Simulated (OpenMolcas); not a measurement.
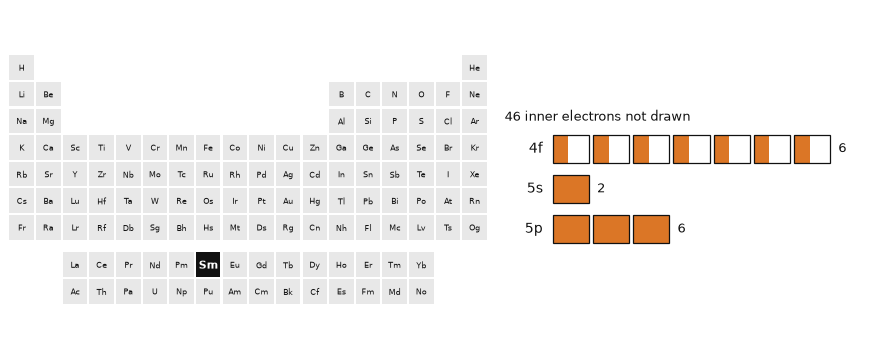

Fig. 1: Left, the place of samarium in the periodic table; right, the outer shells of the leading configuration of the lowest level: a box for each of the 2l + 1 orbitals, shaded by the share of the shell that is filled, with the electron count at the right.

Multiconfigurational calculation for Sm²⁺ (part 1 of 2)

Sm²⁺, among 6 point charges of −2 e at 2.68 Å, octahedron (Oh), whose field is part of the energies. Computed at this level: state-averaged CASSCF, active space 6 electrons in the shell 4f, basis ANO-RCC-VDZP, DKH2 scalar Hamiltonian, spin-orbit coupling by RASSI with atomic mean-field integrals (OpenMolcas).

Input:
```
&GATEWAY
Coord
1

Sm 0.0 0.0 0.0
Basis=ANO-RCC-VDZP
Group=XYZ
NoMove
AngMom=0.0 0.0 0.0
AMFI
XField
3 Angstrom 0
2.680000 0.000000 0.000000 -2.000000
0.000000 2.680000 0.000000 -2.000000
0.000000 0.000000 2.680000 -2.000000
&SEWARD
&RASSCF
FileOrb=start.orb
Symmetry=1
Spin=7
nActEl=6 0 0
Inactive=15 12
Ras2=0 7
CIRoot=7 7 1
SDav=7
CIMx=300
Iter=120 100
PrWF=0.3
OrbListing=Nothing
MaxOrb=0
>>> COPY $Project.JobIph JOB001
&RASSCF
FileOrb=start.orb
Symmetry=1
Spin=5
nActEl=6 0 0
Inactive=15 12
Ras2=0 7
CIRoot=140 140 1
SDav=140
CIMx=300
Iter=120 100
PrWF=0.3
OrbListing=Nothing
MaxOrb=0
CIOnly
>>> COPY $Project.JobIph JOB002
&RASSCF
FileOrb=start.orb
Symmetry=1
Spin=3
nActEl=6 0 0
Inactive=15 12
Ras2=0 7
CIRoot=162 162 1
SDav=588
CIMx=300
Iter=120 100
PrWF=0.3
OrbListing=Nothing
MaxOrb=0
CIOnly
>>> COPY $Project.JobIph JOB003
&RASSCF
FileOrb=start.orb
Symmetry=1
Spin=1
nActEl=6 0 0
Inactive=15 12
Ras2=0 7
CIRoot=162 162 1
SDav=490
CIMx=300
Iter=120 100
PrWF=0.3
OrbListing=Nothing
MaxOrb=0
CIOnly
>>> COPY $Project.JobIph JOB004
&RASSI
NrOfJobIphs=3 7 86 75
1 2 3 4 5 6 7
1 2 3 4 5 6 7 8 9 10 11 12 13 14 15 16 17 18 19 20 21 22 23 24 25 26 27
28 29 30 31 32 33 34 35 36 37 38 39 40 41 42 43 44 45 46 47 48 49 50 51
52 53 54 55 56 57 58 59 60 61 62 63 64 65 66 67 68 69 70 71 72 73 74 75
76 77 78 79 80 81 82 83 84 85 86
1 2 3 4 5 6 7 8 9 10 11 12 13 14 15 16 17 18 19 20 21 22 23 24 25 26 27
28 29 30 31 32 33 34 35 36 37 38 39 40 41 42 43 44 45 46 47 48 49 50 51
52 53 54 55 56 57 58 59 60 61 62 63 64 65 66 67 68 69 70 71 72 73 74 75
IphNames
JOB001
JOB002
JOB003
EJob
SpinOrbit
DIPRint=1.0
SOCoupling=1000.0
Subsets=2
Property=9
'ANGMOM' 1 'ANGMOM' 2 'ANGMOM' 3 'MLTPL  1' 1 'MLTPL  1' 2 'MLTPL  1' 3
'AMFI' 1 'AMFI' 2 'AMFI' 3
SOProperty=3
'ANGMOM' 1 'ANGMOM' 2 'ANGMOM' 3
```

The file start.orb holds starting orbitals from an earlier step. A driver script formed the levels outside the program, from RASSI's spin-orbit matrix and the active-space energies, averaged over the components of each term or state.

Hardware: 1 CPU thread, shared host.

Run as:
```bash
OMP_NUM_THREADS=1 MOLCAS_MEM=2252 MOLCAS_PROJECT=a pymolcas a.inp > a.log  # once for each step of the input, in one work folder
```

Log (extracts):
```
--- SEWARD ---
Basis set label: SM.ANO-RCC...7S6P4D2F1G.

      Electronic valence basis set:
      ------------------
      Associated Effective Charge  62.000000 au
      Associated Actual Charge     62.000000 au
      Nuclear Model: Point charge

      Shell  nPrim  nBasis  Cartesian Spherical Contaminant
         s      25       7        X
         p      22       6        X
         d      15       4                 X
         f      11       2                 X
         g       4       1                 X
                  Relativistic Douglas-Kroll-Hess integrals:
                    - DKH order of Hamiltonian: 2
                    - DKH order of Properties : 0
                  Atomic mean-field integrals
--- RASSCF ---
Wave function specifications:
      -----------------------------

      Number of closed shell electrons          54
      Number of electrons in active shells       6
      Max number of holes in RAS1 space          0
      Max nr of electrons in RAS3 space          0
      Number of inactive orbitals               27
      Number of active orbitals                  7
      Number of secondary orbitals              34
      Spin quantum number                      3.0
      State symmetry                             1
Orbital specifications:
      -----------------------

      Symmetry species                           1   2
                                                ag  au
      Frozen orbitals                            0   0
      Inactive orbitals                         15  12
      Active orbitals                            0   7
      RAS1 orbitals                              0   0
      RAS2 orbitals                              0   7
      RAS3 orbitals                              0   0
      Secondary orbitals                        21  13
      Deleted orbitals                           0   0
      Number of basis functions                 36  32
      Number of CSFs                             7
      Number of root(s) required                 7
      Iter CI   SX   CI       RASSCF       Energy    max ROT     max BLB   max BLB  Level Ln srch  Step   QN
          iter iter root      energy       change     param      element    value   shift minimum  type update
 Nr of preliminary CI iterations:   1
      Total energies have been shifted. Add               -10000.00 au
        1   1    8    0  -422.61160607    0.00E+00  -2.74E-02   10  23 1  5.49E-02*  0.58   0.00    SX    NO
        2   1    8    0  -422.61694684   -5.34E-03* -1.51E-02    9  25 2  3.78E-02*  0.48   0.00    SX    NO
        3   1    8    0  -422.61854422   -1.60E-03* -1.08E-02   11  24 1  2.36E-02*  0.55   0.00    SX    NO
        4   1    8    0  -422.61926210   -7.18E-04* -6.74E-03   10  23 1 -1.62E-02*  0.50   0.00    SX    NO
        5   1    8    0  -422.61954713   -2.85E-04*  2.67E-03   11  24 1  1.07E-02*  0.53   0.60    LS   YES
        6   1    7    0  -422.61978277   -2.36E-04* -4.83E-04   12  22 2  9.09E-04*  0.52   1.02    QN   YES
        7   1    7    0  -422.61978582   -3.06E-06* -3.40E-04   12  22 2  4.43E-04*  0.52   1.70    LS   YES
        8   1    6    0  -422.61978645   -6.30E-07*  4.31E-05   12  22 2  1.15E-04*  0.52   1.00    QN   YES
        9   1    5    0  -422.61978650   -4.43E-08* -7.60E-06   12  29 2 -2.82E-05   0.52   1.10    QN   YES
       10   1    4    0  -422.61978650   -1.43E-09  -1.89E-06   12  29 2 -6.76E-06   0.52   1.21    QN   YES
      Convergence after 10 iterations
       11   1    4    0  -422.61978650   -1.04E-10  -1.89E-06   12  25 2  7.55E-07   0.52   1.21    QN   YES
      Natural orbitals and occupation numbers for root  1
      sym 2:   1.000000   1.000000   1.000000   0.000000   1.000000   1.000000   1.000000
      Natural orbitals and occupation numbers for root  2
      sym 2:   1.000000   1.000000   0.000000   1.000000   1.000000   1.000000   1.000000
      Natural orbitals and occupation numbers for root  3
      sym 2:   1.000000   1.000000   1.000000  -0.000000   1.000000   1.000000   1.000000
::    RASSCF root number  1 Total energy: -10422.62079805
::    RASSCF root number  2 Total energy: -10422.62079805
::    RASSCF root number  3 Total energy: -10422.62079805
::    RASSCF root number  4 Total energy: -10422.61937637
::    RASSCF root number  5 Total energy: -10422.61937637
::    RASSCF root number  6 Total energy: -10422.61937637
::    RASSCF root number  7 Total energy: -10422.61798224
--- RASSCF ---
Wave function specifications:
      -----------------------------

      Number of closed shell electrons          54
      Number of electrons in active shells       6
      Max number of holes in RAS1 space          0
      Max nr of electrons in RAS3 space          0
      Number of inactive orbitals               27
      Number of active orbitals                  7
      Number of secondary orbitals              34
      Spin quantum number                      2.0
      State symmetry                             1
Orbital specifications:
      -----------------------

      Symmetry species                           1   2
                                                ag  au
      Frozen orbitals                            0   0
      Inactive orbitals                         15  12
      Active orbitals                            0   7
      RAS1 orbitals                              0   0
      RAS2 orbitals                              0   7
      RAS3 orbitals                              0   0
      Secondary orbitals                        21  13
      Deleted orbitals                           0   0
      Number of basis functions                 36  32
      Number of CSFs                           140
      Number of root(s) required               140
      Iter CI   SX   CI       RASSCF       Energy    max ROT     max BLB   max BLB  Level Ln srch  Step   QN
          iter iter root      energy       change     param      element    value   shift minimum  type update
 Nr of preliminary CI iterations:   1
        1   1    0    0-10422.41965597    0.00E+00   0.00E+00   14  27 2 -1.80E-02*  0.00   0.00    SX    NO
      Natural orbitals and occupation numbers for root  1
      sym 2:   0.909260   0.900140   0.764238   0.764246   0.834455   0.909318   0.918343
      Natural orbitals and occupation numbers for root  2
      sym 2:   0.909266   0.900147   0.918338   0.909310   0.764242   0.834459   0.764237
      Natural orbitals and occupation numbers for root  3
      sym 2:   0.764243   0.900129   0.918351   0.909333   0.909248   0.834449   0.764247
::    RASSCF root number  1 Total energy: -10422.52142103
::    RASSCF root number  2 Total energy: -10422.52142103
::    RASSCF root number  3 Total energy: -10422.52142103
::    RASSCF root number  4 Total energy: -10422.52086264
::    RASSCF root number  5 Total energy: -10422.52086264
::    RASSCF root number  6 Total energy: -10422.50799513
::    RASSCF root number  7 Total energy: -10422.50799513
::    RASSCF root number  8 Total energy: -10422.50799513
::    RASSCF root number  9 Total energy: -10422.50784619
::    RASSCF root number 10 Total energy: -10422.50784619
::    RASSCF root number 11 Total energy: -10422.50739497
::    RASSCF root number 12 Total energy: -10422.50739497
::    RASSCF root number 13 Total energy: -10422.50739497
::    RASSCF root number 14 Total energy: -10422.50677922
::    RASSCF root number 15 Total energy: -10422.50677922
::    RASSCF root number 16 Total energy: -10422.50677922
::    RASSCF root number 17 Total energy: -10422.50541407
::    RASSCF root number 18 Total energy: -10422.50541407
::    RASSCF root number 19 Total energy: -10422.50535298
::    RASSCF root number 20 Total energy: -10422.50535298
::    RASSCF root number 21 Total energy: -10422.50535298
::    RASSCF root number 22 Total energy: -10422.50525186
::    RASSCF root number 23 Total energy: -10422.50222597
::    RASSCF root number 24 Total energy: -10422.50194343
::    RASSCF root number 25 Total energy: -10422.50194343
::    RASSCF root number 26 Total energy: -10422.50194343
::    RASSCF root number 27 Total energy: -10422.50171564
::    RASSCF root number 28 Total energy: -10422.50171564
::    RASSCF root number 29 Total energy: -10422.50087346
::    RASSCF root number 30 Total energy: -10422.50087346
--- RASSCF ---
Wave function specifications:
      -----------------------------

      Number of closed shell electrons          54
      Number of electrons in active shells       6
      Max number of holes in RAS1 space          0
      Max nr of electrons in RAS3 space          0
      Number of inactive orbitals               27
      Number of active orbitals                  7
      Number of secondary orbitals              34
      Spin quantum number                      1.0
      State symmetry                             1
Orbital specifications:
      -----------------------

      Symmetry species                           1   2
                                                ag  au
      Frozen orbitals                            0   0
      Inactive orbitals                         15  12
      Active orbitals                            0   7
      RAS1 orbitals                              0   0
      RAS2 orbitals                              0   7
      RAS3 orbitals                              0   0
      Secondary orbitals                        21  13
      Deleted orbitals                           0   0
      Number of basis functions                 36  32
      Number of CSFs                           588
      Number of root(s) required               162
      Iter CI   SX   CI       RASSCF       Energy    max ROT     max BLB   max BLB  Level Ln srch  Step   QN
          iter iter root      energy       change     param      element    value   shift minimum  type update
 Nr of preliminary CI iterations:   1
        1   1    0    0-10422.41339581    0.00E+00   0.00E+00   14  27 2 -2.01E-02*  0.00   0.00    SX    NO
      Natural orbitals and occupation numbers for root  1
      sym 2:   0.870090   0.865748   0.837305   0.836345   0.875459   0.871899   0.843154
      Natural orbitals and occupation numbers for root  2
      sym 2:   0.875477   0.865756   0.837312   0.836335   0.871885   0.870084   0.843151
      Natural orbitals and occupation numbers for root  3
      sym 2:   0.871913   0.865042   0.836997   0.836982   0.873675   0.871967   0.843424
::    RASSCF root number  1 Total energy: -10422.43777913
::    RASSCF root number  2 Total energy: -10422.43777913
::    RASSCF root number  3 Total energy: -10422.43777913
::    RASSCF root number  4 Total energy: -10422.43299316
::    RASSCF root number  5 Total energy: -10422.43299316
::    RASSCF root number  6 Total energy: -10422.43299316
::    RASSCF root number  7 Total energy: -10422.43296409
::    RASSCF root number  8 Total energy: -10422.43296409
::    RASSCF root number  9 Total energy: -10422.43296409
::    RASSCF root number 10 Total energy: -10422.43282115
::    RASSCF root number 11 Total energy: -10422.43273881
::    RASSCF root number 12 Total energy: -10422.43273881
::    RASSCF root number 13 Total energy: -10422.43273881
::    RASSCF root number 14 Total energy: -10422.43270942
::    RASSCF root number 15 Total energy: -10422.43270942
::    RASSCF root number 16 Total energy: -10422.43267430
::    RASSCF root number 17 Total energy: -10422.43267430
::    RASSCF root number 18 Total energy: -10422.43267430
::    RASSCF root number 19 Total energy: -10422.43235842
::    RASSCF root number 20 Total energy: -10422.43235842
::    RASSCF root number 21 Total energy: -10422.43235842
::    RASSCF root number 22 Total energy: -10422.43231694
::    RASSCF root number 23 Total energy: -10422.43231694
::    RASSCF root number 24 Total energy: -10422.43227870
::    RASSCF root number 25 Total energy: -10422.43227870
::    RASSCF root number 26 Total energy: -10422.43227870
::    RASSCF root number 27 Total energy: -10422.42942649
::    RASSCF root number 28 Total energy: -10422.42933044
::    RASSCF root number 29 Total energy: -10422.42933044
::    RASSCF root number 30 Total energy: -10422.42933044
--- RASSCF ---
Wave function specifications:
      -----------------------------

      Number of closed shell electrons          54
      Number of electrons in active shells       6
      Max number of holes in RAS1 space          0
      Max nr of electrons in RAS3 space          0
      Number of inactive orbitals               27
      Number of active orbitals                  7
      Number of secondary orbitals              34
      Spin quantum number                      0.0
      State symmetry                             1
Orbital specifications:
      -----------------------

      Symmetry species                           1   2
                                                ag  au
      Frozen orbitals                            0   0
      Inactive orbitals                         15  12
      Active orbitals                            0   7
      RAS1 orbitals                              0   0
      RAS2 orbitals                              0   7
      RAS3 orbitals                              0   0
      Secondary orbitals                        21  13
      Deleted orbitals                           0   0
      Number of basis functions                 36  32
      Number of CSFs                           490
      Number of root(s) required               162
      Iter CI   SX   CI       RASSCF       Energy    max ROT     max BLB   max BLB  Level Ln srch  Step   QN
          iter iter root      energy       change     param      element    value   shift minimum  type update
 Nr of preliminary CI iterations:   1
        1   1    0    0-10422.36625445    0.00E+00   0.00E+00   14  27 2 -2.42E-02*  0.00   0.00    SX    NO
      Natural orbitals and occupation numbers for root  1
      sym 2:   0.871248   0.859860   0.842132   0.842132   0.871248   0.871248   0.842132
      Natural orbitals and occupation numbers for root  2
      sym 2:   1.020384   0.993915   0.413345   0.567947   1.032168   1.015664   0.956577
      Natural orbitals and occupation numbers for root  3
      sym 2:   1.025142   0.993915   0.878538   0.723916   1.013282   1.029840   0.335368
::    RASSCF root number  1 Total energy: -10422.40004698
::    RASSCF root number  2 Total energy: -10422.39689498
::    RASSCF root number  3 Total energy: -10422.39689498
::    RASSCF root number  4 Total energy: -10422.39689400
::    RASSCF root number  5 Total energy: -10422.39689400
::    RASSCF root number  6 Total energy: -10422.39689400
::    RASSCF root number  7 Total energy: -10422.39689204
::    RASSCF root number  8 Total energy: -10422.39602646
::    RASSCF root number  9 Total energy: -10422.39602646
::    RASSCF root number 10 Total energy: -10422.39602646
::    RASSCF root number 11 Total energy: -10422.39601201
::    RASSCF root number 12 Total energy: -10422.39601201
::    RASSCF root number 13 Total energy: -10422.39601201
::    RASSCF root number 14 Total energy: -10422.39553652
::    RASSCF root number 15 Total energy: -10422.39553652
::    RASSCF root number 16 Total energy: -10422.39552969
::    RASSCF root number 17 Total energy: -10422.39552969
::    RASSCF root number 18 Total energy: -10422.39552969
::    RASSCF root number 19 Total energy: -10422.39550954
::    RASSCF root number 20 Total energy: -10422.39532188
::    RASSCF root number 21 Total energy: -10422.39532188
::    RASSCF root number 22 Total energy: -10422.39532188
::    RASSCF root number 23 Total energy: -10422.39527966
::    RASSCF root number 24 Total energy: -10422.39527966
::    RASSCF root number 25 Total energy: -10422.39527966
::    RASSCF root number 26 Total energy: -10422.39524003
::    RASSCF root number 27 Total energy: -10422.39123024
::    RASSCF root number 28 Total energy: -10422.39123024
::    RASSCF root number 29 Total energy: -10422.39123024
::    RASSCF root number 30 Total energy: -10422.39109898
```

(Continued in part 2.) Outcome of the run: converged.

Timing: the OpenMolcas run behind this needed 1.9 min (wall time) on one thread (processor not recorded).
